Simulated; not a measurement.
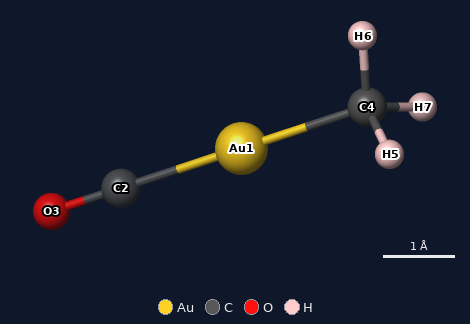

The structure as given in the input (ball-and-stick view, seen at a tilt; atoms are numbered from 1 in the order of the input). Sticks mark near contacts. Bond lengths as drawn: Au–C 1.96 to 2.05 Å, C–H 1.10 Å and C–O 1.13 Å.

**Single-point calculation of C₂H₃AuO**

- system: C₂H₃AuO (Au(CO)Me)
- method: RKS LC-wPBE with omega 0.15 1/bohr/def2-TZVP

The geometry comes from this level: PBE0-D4/def2-SVP.

## The program's output
```
Functional definition: LC-wPBE
  name "LC-wPBE"
  cite "Vydrov & Scuseria, J. Chem. Phys. 125, 234109 (2006) doi:10.1063/1.2409292"
  cite "Heyd & Scuseria, J. Chem. Phys. 120, 7274 (2004) doi:10.1063/1.1668634"
  cite "Ernzerhof & Perdew, J. Chem. Phys. 109, 3313 (1998) doi:10.1063/1.476928"
  cite "Perdew, Burke & Ernzerhof, Phys. Rev. Lett. 77, 3865 (1996) doi:10.1103/PhysRevLett.77.3865"
  parent pbe
  parameter omega = 0.4/bohr
  exchange = pbe_x_sr(omega) + exact_x_lr(omega)
  correlation = pbe_c
  with omega = 0.15/bohr from the input
these checks for a lower state are left out or cut short: starts
1001 factors; their error is unknown
116 factors; integrals over basis functions are off by at most 1.5e-5 eV
mean field evaluation 1: about -7863.1005 eV, gradient 8.9e0 eV
mean field evaluation 2: about -7863.1930 eV, gradient 9.5e-2 eV
mean field evaluation 4: about -7863.1786 eV, gradient 1.8e-4 eV
mean field -7863.17856563 eV, -288.9664824329 hartree, gradient 1.8e-5 eV, S^2 0.000000; 0 other end points of the search recorded, 0 dependent functions left out
reference -7863.17856568 eV, -288.9664824348 hartree; 21, 21 occupied and 130, 130 virtual orbitals, 1001 factors
Total energy: -7863.17856568 eV, -288.9664824348 hartree
Checks for a lower state left out: starts
```

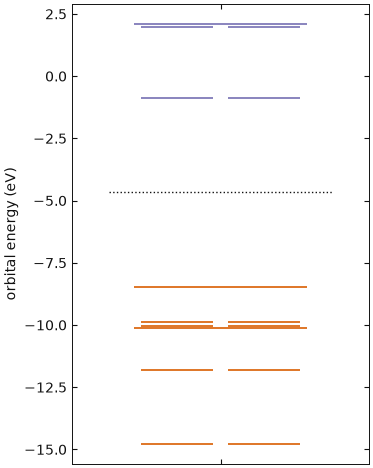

Orbital energies near the frontier; the dotted line parts filled from empty levels, and levels within 0.02 eV of each other stand side by side. Highest filled −8.45 eV, lowest empty −0.89 eV, 7.56 eV apart.

The run was set up as follows.

## The input
```yaml
crystal:
  periodic: [false, false, false]
  atoms:
    - {symbol: Au, position_ang: [-0.006573, 0.007174, 0.615702]}
    - {symbol: C, position_ang: [-0.025682, 0.037303, 2.579402]}
    - {symbol: O, position_ang: [-0.036067, 0.056674, 3.710606]}
    - {symbol: C, position_ang: [0.014080, -0.021317, -1.430473]}
    - {symbol: H, position_ang: [-1.010460, -0.056264, -1.835058]}
    - {symbol: H, position_ang: [0.557908, -0.902456, -1.807869]}
    - {symbol: H, position_ang: [0.506784, 0.878897, -1.832311]}
basis:
  gaussian: {orbitals: def2-TZVP, initial_orbitals: start.molden}
hamiltonian: {xc: {name: LC-wPBE, parameters: {omega: 0.15/bohr}}}
scf: {omitted_lower_state_checks: [starts]}
output: {orbitals: {seedname: orbitals}}
```

Launch command:
```bash
dft run in.yaml --threads 4 --pin off --events-out ev --progress --plain --max-ram 3916MiB
```

## Summary

| quantity | value |
| --- | --- |
| outcome | converged |
| total energy | −7863.1786 eV |
| SCF solution under orbital rotations | stable |
| HOMO | −8.45 eV |
| LUMO | −0.89 eV |
| hardware | 4 threads of Arm Neoverse V2, 23 GiB of memory available, shared host |
| wall time | 1.1 s (CPU time 3.9 s) |
| peak memory | 0.33 GiB |
